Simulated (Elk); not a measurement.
# NaCl: which peaks come from the k-mesh?

NaCl (space group Fm3̄m, No. 225); a = 5.620 Å. Two runs with PBEsol in Elk differ in the mesh of k-points alone. The plot shows ε₂, with Lorentzian lines of 0.20 eV full width.

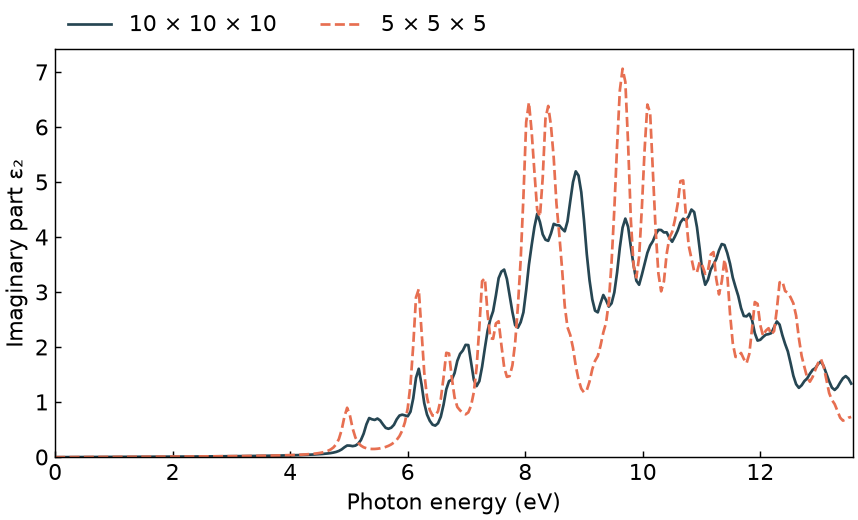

The two curves differ by up to 53 % of the tallest peak. The coarse mesh has peaks at 5.0, 6.2, 7.3 and 8.1 eV where the fine one gives less than two thirds of the height. With few points each transition shows as a line of its own, so such peaks belong largely to the sampling, not to the crystal. The finer curve still shows ripples too, so it isn't settled either. The dielectric constant ε∞ is less sensitive: 2.73 on the coarse mesh and 2.72 on the fine one.

Unless a measurement is named, the values are calculated.

Measured cost of this study's runs, whether or not they are used above (Elk, PBEsol, LAPW, NaCl, 2 atoms), all on 4 threads of Arm Neoverse V1, shared host:

| run | k-mesh | wall time |
| --- | --- | --- |
| SCF | 10×10×10 | 7 s |
| independent-particle spectrum | 10×10×10 | 0.84 s |
| SCF | 5×5×5 | 2.6 s |
| independent-particle spectrum | 5×5×5 | 0.22 s |

Each time is that of one step. Some steps read the files of earlier runs, which need not all be listed here.
